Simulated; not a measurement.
# GePt: the cost of one run

Computed with an electronic-structure code (DFT PBE, scalar-relativistic, plane waves, PAW, unless a step's input says otherwise).

2 further runs of the same task are left out: 2 set aside as unsound or not needed. Runs told in other sessions of the task aren't counted.

**1. Starting point**

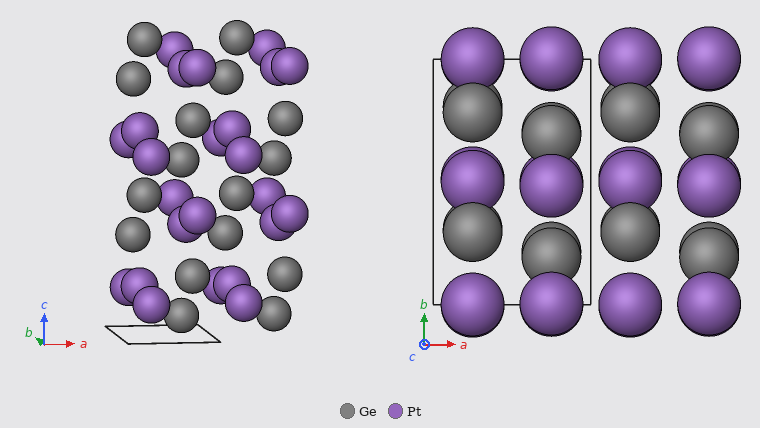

The starting structure, seen from the side (left, normal up) and from above (right) (germanium grey, platinum purple; 2×1 surface cells, with atoms on the cell's edges repeated; the outline under the slab is one cell, and the vacuum is left out).

As a file:

```
Ge Pt
1.0
     3.74452    0.00000    0.00000
     0.00000    5.82713    0.00000
     0.00000    0.00000   26.29786
Ge Pt
8 8
Direct
  0.75000 0.70407 0.28207
  0.75000 0.21658 0.35566
  0.25000 0.80675 0.40472
  0.25000 0.30801 0.47878
  0.75000 0.69199 0.52122
  0.75000 0.19325 0.59528
  0.25000 0.78342 0.64434
  0.25000 0.29593 0.71793
  0.25000 0.99570 0.31895
  0.25000 0.51511 0.33344
  0.75000 0.49927 0.42807
  0.75000 0.99927 0.45426
  0.25000 0.00073 0.54574
  0.25000 0.50073 0.57193
  0.75000 0.48489 0.66656
  0.75000 0.00430 0.68105
```

Planes are indexed in the bulk's conventional cell (Pnma (No. 62)), a = 5.827 Å, b = 3.745 Å, c = 6.191 Å, α = 90.00°, β = 90.00°, γ = 90.00°.

As cut, it was a (001) slab, 11.3 Å thick as cut, with 15 Å of vacuum; its outer planes are Ge (top) and Ge (bottom); it was relaxed in an earlier run.

**2. Scalar-relativistic bands**

The cell repeats along c, and a dipole correction in the vacuum removes the field between the copies.

File input.yaml:

```yaml
crystal:
  lattice:
    - [3.7445201704, 0.0, 0.0]
    - [0.0, 5.8271323179, 0.0]
    - [0.0, 0.0, 26.2978557326]
  atoms:
    - { symbol: Ge, position: [0.75, 0.7040667595, 0.2820697958] }
    - { symbol: Pt, position: [0.25, -0.0043028778, 0.3189460826] }
    - { symbol: Pt, position: [0.25, 0.5151095249, 0.33343989] }
    - { symbol: Ge, position: [0.75, 0.2165838268, 0.355660062] }
    - { symbol: Ge, position: [0.25, 0.8067532994, 0.4047154286] }
    - { symbol: Pt, position: [0.75, 0.4992710374, 0.4280666023] }
    - { symbol: Pt, position: [0.75, 0.9992734494, 0.4542574144] }
    - { symbol: Ge, position: [0.25, 0.3080088794, 0.4787753703] }
    - { symbol: Ge, position: [0.75, 0.6919911238, 0.5212246303] }
    - { symbol: Pt, position: [0.25, 0.0007265526, 0.5457425844] }
    - { symbol: Pt, position: [0.25, 0.5007289637, 0.5719333985] }
    - { symbol: Ge, position: [0.75, 0.1932467004, 0.595284571] }
    - { symbol: Ge, position: [0.25, 0.7834161722, 0.6443399387] }
    - { symbol: Pt, position: [0.75, 0.4848904713, 0.6665601104] }
    - { symbol: Pt, position: [0.75, 1.0043028803, 0.6810539165] }
    - { symbol: Ge, position: [0.25, 0.2959332367, 0.7179302041] }
basis:
  ecutwfc: 420
kpoints:
  mp_grid: { grid: [9, 6, 1] }
  band_path:
    path: [[0.5, 0, 0], [0, 0, 0], [0, 0.5, 0], [0.5, 0.5, 0], [0, 0, 0]]
    npoints: 12
hamiltonian:
  xc: pbe
scf:
  occupations: { method: gaussian, width: 0.1 }
  n_extra_bands: 38
output:
  forces: true
  eigenvalues: true
  populations: true
  fatbands: true
efield:
  axis: 3
  dipole_correction: true
  ramp_width: 0.04
```

Launch:

```bash
dft run input.yaml --threads 8 --pin off --max-ram 15360MiB --backend cpu --events-out ev --progress --plain --runs-dir out
```

**Question.** How long does this run take on 8 threads of Arm Neoverse V2, shared host, and how much memory does it need?

About 3.3 min, with a peak of 6 GiB.
